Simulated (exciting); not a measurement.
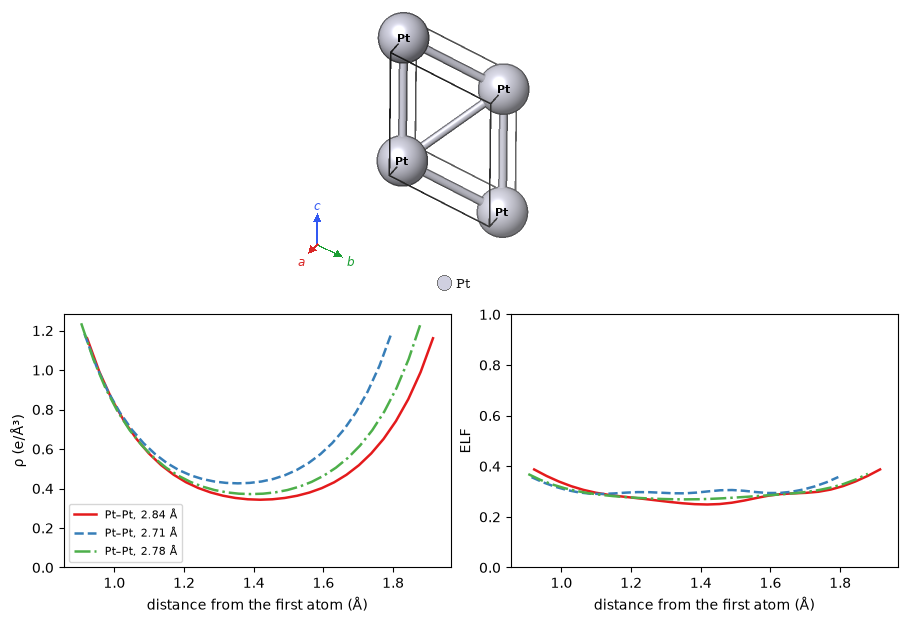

Figure 1: Pt. Electron density and electron localisation function along straight lines between neighbouring atoms. The curves leave out the atomic cores. The structure is drawn too.

Space group P-1.

Theory: Kohn-Sham DFT of a periodic cell, LDA-vBH, all-electron LAPW+lo, shipped species files in exciting sodium.

```
Pt
1.0
     1.86974    0.03377   -1.95998
    -1.87389    1.97942   -0.03792
     1.92313    0.01132    2.01337
Pt
1
Cartesian
  0.9349 0.0169 -0.9800
```

**Compare the contacts.**

Pt–Pt (2.84 Å): the density is about 0.34 e/Å³ at the midpoint; the ELF is about 0.25 at the midpoint (no localised pair shows between them).
Pt–Pt (2.71 Å): ρ at the midpoint is about 0.43 e/Å³; the ELF is about 0.30 at the midpoint (no localised pair shows between them).
Pt–Pt (2.78 Å): ρ is about 0.37 e/Å³ halfway; the ELF is about 0.25 at the midpoint (no localised pair shows between them).

Cost: the LDA-vBH single point behind this took 15 min of wall time on one thread of Intel Xeon Platinum 8488C (Sapphire Rapids). Command: `OMP_NUM_THREADS=1 exciting_smp`. The host was shared with other jobs.
